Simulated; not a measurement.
**TaN: single-point calculation**

TaN (R-3m, 2 atoms in the cell), computed with DFT PBE, scalar-relativistic, plane waves, PAW, PAW set soft_1, no spin polarisation.

The structure derives from an entry of the Crystallography Open Database. Figures and captions count atoms from 1; the log counts them from 0 in places.

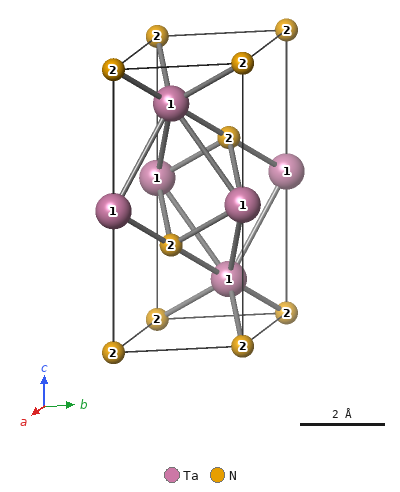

Figure 1. The structure as given in the input (ball-and-stick view of the cell 3 times as large as that of the calculation, set on its symmetry axes, seen slightly off an axis; atoms are numbered from 1 in the order of the input).

## Input
```yaml
crystal:
  lattice:
    - [-0.1283973009, 2.0853492665, 2.0853492665]
    - [2.0853492665, -0.1283973009, 2.0853492665]
    - [2.0853492665, 2.0853492665, -0.1283973009]
  atoms:
    - { symbol: Ta, position: [0.5, 0.5, 0.5] }
    - { symbol: "N", position: [0.0, 0.0, 0.0] }
basis:
  ecutwfc: 520.0
kpoints:
  mp_grid: { grid: [20, 20, 20] }
hamiltonian:
  xc: pbe
  pseudopotentials: { kind: paw, paw: { folder: soft_1 } }
scf:
  occupations: { method: gaussian, width: 0.15 }
output:
  forces: true
  stress: true
  eigenvalues: true
  write_density: true
  write_potential: true
  elf: true
  volumetric_format: npy
```

Launched with:
```bash
dft run input.yaml --threads 1 --pin off --max-ram 2048MiB --backend cpu --events-out ev --progress --plain --runs-dir out
```

## Output
```
Engine: dft, aarch64-unknown-linux-gnu
Pseudopotentials: kind: paw
Pseudopotential: Ta, paw, valence charge 13, recommended cutoff 420 eV (normal), [file]
Pseudopotential: N, paw, valence charge 5, recommended cutoff 420 eV (normal), [file]
Functional definition: PBE
  parameter kappa = 0.804
  parameter beta = 0.06672455060314922
  exchange = pbe_x(kappa = kappa, mu = beta*pi^2/3)
  correlation = pbe_c(beta = beta)
Crystal: 2 atoms, lattice volume = 19.810 Å³
Basis set: ecut = 520 eV, 531 PW (Γ), exchange–correlation on 48×48×48 points (8 copies of the dense FFT grid, shifted against one another)
Bands: 13, of which v1, the nominal top of the filled ones, is band 9 counted from 1 (8 counted from 0)
Symmetry: 12 space group operations
Space group: R-3m (ITA 166), of the structure as read, at distance tolerance 2.7e-5 Å
k-points: 781 of 8000
Non-local potential: Ta, projectors of the file, l = 0: 3, l = 1: 2, l = 2: 2, l = 3: 1
Non-local potential: N, projectors of the file, l = 0: 2, l = 1: 2, l = 2: 1
PAW form: soft (Blöchl's): semilocal exchange-correlation on the pseudo side does not see the compensation charge
PAW one-centre angular grid: Ta, 590 points (default); XC on 64 Gauss nodes
PAW one-centre angular grid: N, 110 points (default); XC on 64 Gauss nodes
Initial density: superposition of atomic densities (chi_scale 0.1, normalization cell, long waves kept (reshape's long-wave potential 0.00 eV rms))
Initial wavefunctions: pseudopotential atomic-orbital guess
Functional: x = pbe(κ = 0.804, μ = 0.2195149727645171), c = pbe(β = 0.06672455060314922)
SCF iter   1: F=—  HF=-10318.883573 eV  |F-HF|=—  |Δ(HF+E_count)|=         —  Δρ=6.37e-2  dr2=8.45e-1  ethr=3.10e-3  ⟨swp⟩=5.0  Hψ=48988  notcnv=0
preconditioner: auto → none  [metal: Δε(μ)=0.003 eV  Ē_g=12.117 eV  σ=0.150 eV  W_gap=0.01  n_scr=6 (ndim 8)  ℏωp=26.4 eV  f_vac=0.000  D(μ)=0.70/eV (n_scr^D=6)  sad-step TF]
SCF iter   2: F=—  HF=-10318.783877 eV  |F-HF|=—  |Δ(HF+E_count)|=   9.97e-2  Δρ=4.08e-2  dr2=3.65e-1  ethr=3.10e-3  ⟨swp⟩=1.5  Hψ=16831  notcnv=0  defer=42
SCF iter   3: F=—  HF=-10318.702418 eV  |F-HF|=—  |Δ(HF+E_count)|=   8.15e-2  Δρ=3.01e-3  dr2=7.43e-4  ethr=2.03e-3  ⟨swp⟩=5.0  Hψ=75747  notcnv=0  defer=47
automatic band count: the SCF goes on with 17 bands, as 13 were too few: the levels above may hold too much charge
SCF iter   4: F=—  HF=-10318.701721 eV  |F-HF|=—  |Δ(HF+E_count)|=   6.97e-4  Δρ=5.18e-4  dr2=5.41e-5  ethr=4.13e-6  ⟨swp⟩=2.7  Hψ=27155  notcnv=0  defer=47
SCF iter   5: F=—  HF=-10318.701707 eV  |F-HF|=—  |Δ(HF+E_count)|=   1.34e-5  Δρ=5.48e-5  dr2=1.95e-7  ethr=3.00e-7  ⟨swp⟩=2.1  Hψ=17325  notcnv=0  defer=47
SCF iter   6: F=-10318.701708 eV  HF=-10318.701708 eV  |F-HF|=1.81e-9  |Δ(HF+E_count)|=   2.56e-7  Δρ=7.20e-6  dr2=5.33e-9  ethr=5.56e-10  ⟨swp⟩=11.0  Hψ=83583  notcnv=0
SCF 1 converged in 6 iterations: F = -10318.701708 eV  dr2 = 5.33e-9
  greatest PAW one-centre occupation: 0.999 electrons in one spin orbital (limit 2), on the Ta atom at site 0 (counted from 0), in its partial waves of l = 0
SCF converged after 6 iterations
Free energy (F): -10318.701708 eV
Harris-Foulkes:  -10318.701708 eV  (|F-HF|=1.81e-9)
Internal energy: -10318.693849 eV  (E = F + TS)
E sigma→0 (E₀):  -10318.697778 eV
Entropy (-TS):   -0.007859 eV (-3.930 meV/atom)
Fermi energy:    23.209610 eV
--- Per-component energies (eV) ---
  E_band       = -18.369768
  E_kinetic    = 531.175187
  E_local      = -519.986911  (includes V_loc(G=0)·N_el)
  E_nonlocal   = 24.543646
  E_hartree    = 191.521183
  E_xc         = -383.797297
  E_vxc        = -313.228737  (∫ρ·V_xc dr)
  E_paw        = -8433.425430  (= ΣΔE_a)
  E_vpaw       = -123.915373  (= ΣTr[D̂ρ^β])
  E_aug_tail   = -0.000010  (compensation charges beyond the density's cutoff)
  E_ewald      = -1728.724216
  E_smearing   = -0.007859  (= −TS)
  E_closure    = -0.000000  (closes the sum)
  Σ components = -10318.701708   (vs F -10318.701708, Δ=0.00e0)
--- Forces (eV/Å), atoms counted from 1 ---
  atom   1  Ta     0.00000000    -0.00000000    -0.00000000
  atom   2  N     -0.00000000    -0.00000000    -0.00000000
  max |Σ_I F_I| component: 1.13e-29 eV/Å
--- Stress (GPa, compression-positive) ---
       33.330435       5.038788       5.038788
        5.038788      33.330435       5.038788
        5.038788       5.038788      33.330435
  P = ⅓ Tr σ = 33.3304 GPa (333.304 kbar)
--- Band table (eV; the first three rows and the last of 781) ---
  k-point 0: bands = ["-46.0867", "-12.3465", "-12.3465", "-12.1472", "3.8709", "19.1380", "19.1380", "19.6119", "20.3984", "20.3984", "21.9091", "23.5228", "23.5228", "25.7176", "32.5747", "48.0925", "48.0925"]
  k-point 1: bands = ["-46.0849", "-12.3712", "-12.3475", "-12.1549", "3.9390", "18.7536", "18.8564", "19.3622", "20.5582", "20.6697", "22.0120", "23.7808", "23.7837", "25.8739", "32.7565", "46.7323", "47.1939"]
  k-point 2: bands = ["-46.0797", "-12.4466", "-12.3503", "-12.1724", "4.1383", "17.9498", "18.2643", "18.8564", "20.8733", "21.0991", "22.2559", "24.4514", "24.4616", "26.3151", "33.2787", "44.7965", "45.6710"]
  k-point 780: bands = ["-45.9739", "-13.4265", "-12.5160", "-12.5160", "7.5229", "12.4035", "14.6420", "14.6420", "25.8720", "26.0713", "26.0713", "27.0845", "32.0693", "32.0693", "35.2359", "35.2359", "37.5942"]
```

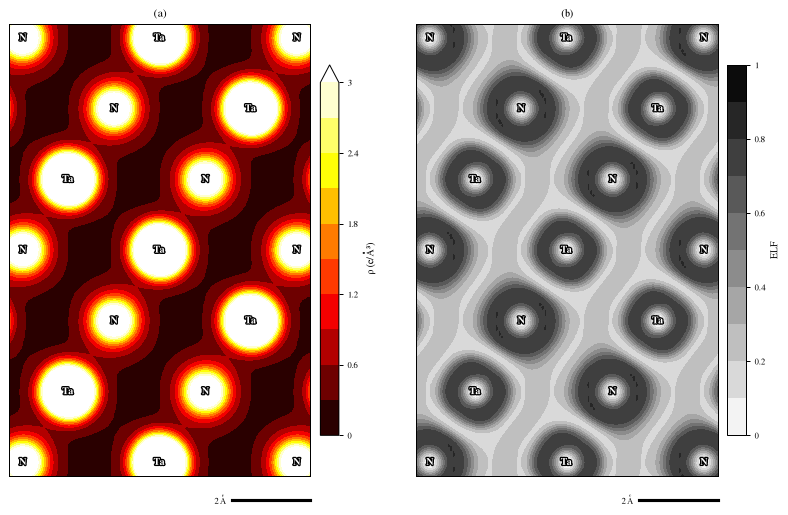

Figure 2. (a) valence electron density; (b) electron localisation function on the (110) plane of the conventional cell. Ta–N (2.15 Å): ρ is about 0.6 e/Å³ halfway; the ELF is about 0.15 at the midpoint (a polar contact without a shared pair, in a metal). Ta–Ta (2.95 Å): ρ is about 0.29 e/Å³ halfway; the ELF is about 0.25 at the midpoint; no shared electron pair. Away from the nuclei the density in this plane falls to 0.18 e/Å³ at its lowest. The strong features right at Ta lie inside the PAW spheres (semicore, d or f shells) and say nothing about bonding. In a PAW calculation such maps are meaningful between the atoms, not at the nuclei.

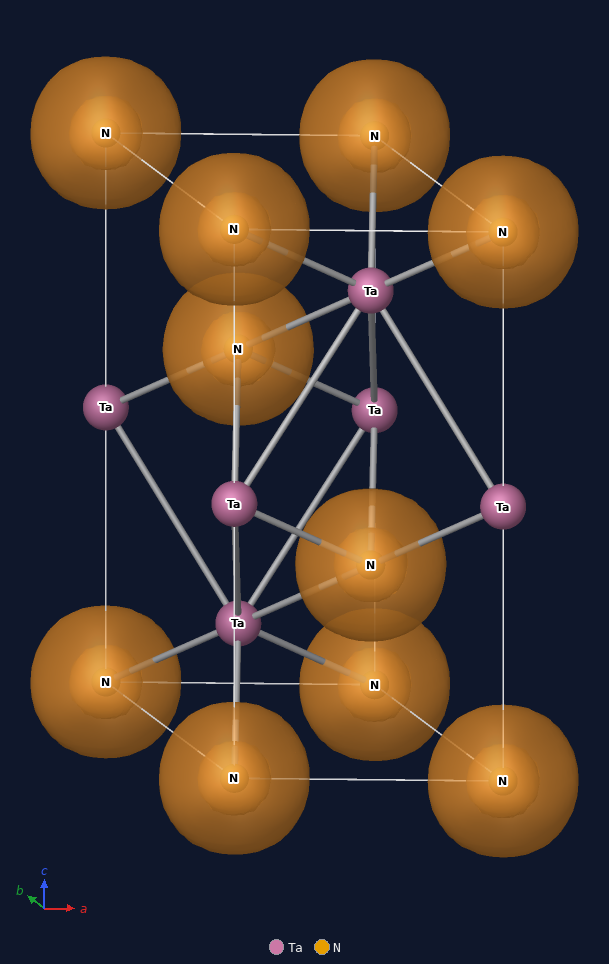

Figure 3. Isosurface of the ELF at 0.65 (orange), seen at an oblique angle. Only the valence region is drawn (cores and ρ < 0.01 e/Å³ removed). Sticks mark near contacts. The outline is the cell set on symmetry axes. Values along the shortest contacts: Ta–N (2.15 Å): the ELF is about 0.15 at the midpoint (no shared pair; the contact is polar). Ta–Ta (2.95 Å): the ELF is about 0.25 at the midpoint; no shared electron pair.

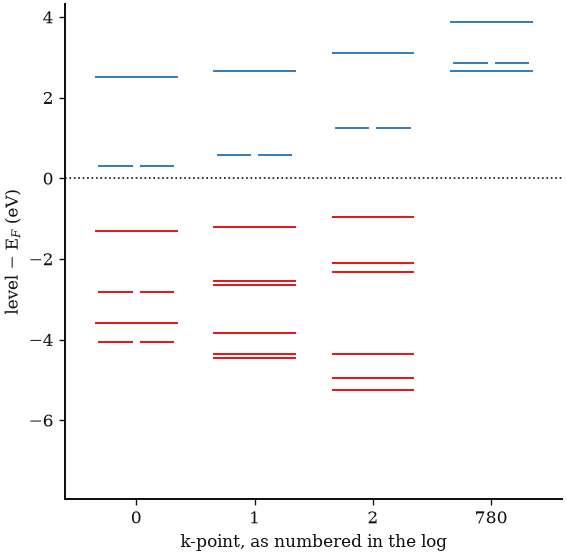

Figure 4. Kohn–Sham levels near the Fermi level (dotted) at the few k-points that the log prints; levels within 0.02 eV of each other stand side by side. The system is metallic on the full mesh.

## Summary

- outcome: converged
- space group (tolerance 0.01 Å): R-3m (166)
- electrons treated: 18
- free energy: −10318.7017 eV
- Fermi energy: 23.210 eV
- gap on the k-point mesh: none (metallic)
- pressure: 33.33 GPa
- largest force (length of the vector): under 0.001 eV/Å
- hardware: 1 thread of Arm Neoverse N1, 98 GiB of memory available, shared host
- wall time: 41 s
- peak memory: 0.55 GiB

## Notes

Spin–orbit coupling is left out, which matters for Ta. The cell is under a pressure of 33 GPa at this level, so it is not at its equilibrium volume.
